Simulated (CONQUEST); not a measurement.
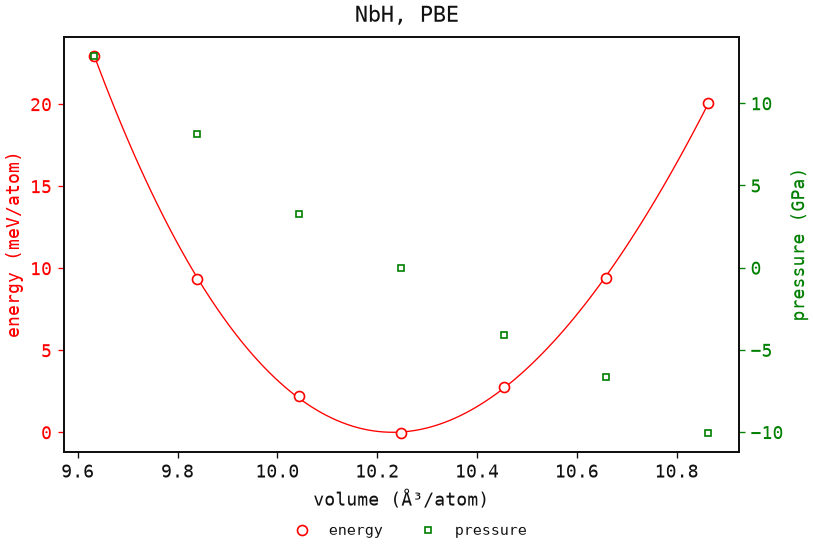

Plotted: energy and pressure against volume for NbH, space group I4/mmm (No. 139).

Starting cell:
```yaml
crystal:
  lattice:
    - [3.21393, 0.00000, 0.00000]
    - [0.00000, 3.21393, 0.00000]
    - [0.00000, 0.00000, 3.96860]
  atoms:
    - { symbol: Nb, position: [0.00000, 0.00000, 0.00000] }
    - { symbol: Nb, position: [0.50000, 0.50000, 0.50000] }
    - { symbol: H, position: [0.00000, 0.00000, 0.50000] }
    - { symbol: H, position: [0.50000, 0.50000, 0.00000] }
```

Computed with CONQUEST 1.3: DFT in numerical atomic orbitals with pseudopotentials, no spin polarisation; energies at scaled volumes of the given cell, shape and fractions fixed, counted from the fit's minimum, third-order Birch-Murnaghan fit. Level: PBE.

```csv
setting,value
k mesh,8×8×7
occupations,Fermi–Dirac
smearing width,0.05 eV
potentials,PseudoDojo NC PBE
program settings,"basis DZP, grid points 32,32,40"
```

Question: What equilibrium volume and bulk modulus follow from the curve?

Answer: A third-order Birch–Murnaghan fit gives V0 = 10.23 Å³/atom, B0 = 186 GPa and B′ = 5.2.

Question: Read off the course of the pressure.

Answer: It falls from 12.88 GPa at volume 9.63 Å³/atom to −10.06 GPa at 10.86 Å³/atom, and changes sign near 10.25 Å³/atom.

Keep in mind: shape and atomic fractions are frozen while scaling, which makes layered, chain and framework solids too stiff.

The computed values:

```tsv
volume (Å³/atom)	energy (meV/atom)	pressure (GPa)
9.63	22.94	12.88
9.84	9.36	8.14
10.04	2.19	3.29
10.25	-0.05	0.00
10.45	2.76	-4.08
10.66	9.43	-6.64
10.86	20.07	-10.06
```

Cost: the PBE equation of state behind this took 13 min of wall time on one thread of Intel Xeon Platinum 8488C (Sapphire Rapids). The host was shared, so the time is rough.
